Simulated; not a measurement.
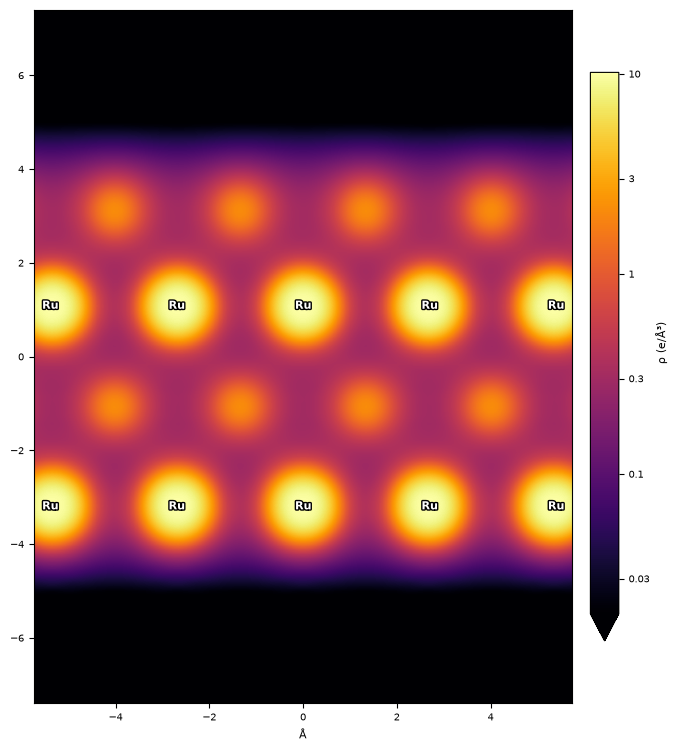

Ru (slab). Valence electron density on the (100) plane of the calculation cell, a cut from vacuum to vacuum.

Not relaxed (largest force 0.7 eV/Å); computed without spin polarisation.

Level of theory: DFT PBE+D3(BJ), scalar-relativistic, plane waves, PAW.

Q: Read the bonding off the picture.

A:
- Atoms in the plane: Ru.
- Atoms just off the plane (Ru, 0.8 Å away) can leave unmarked features too.
- Ru–Ru (2.70 Å): ρ is about 0.39 e/Å³ halfway.
- The density dies away to nearly zero in the vacuum.

Timing: the PBE+D3(BJ) single point behind this (16 atoms in its input) took 6.2 s of wall time on 8 threads of Intel Xeon at 2.7 GHz, with a peak memory of 1.8 GiB. The host was shared, and the program was a development build.
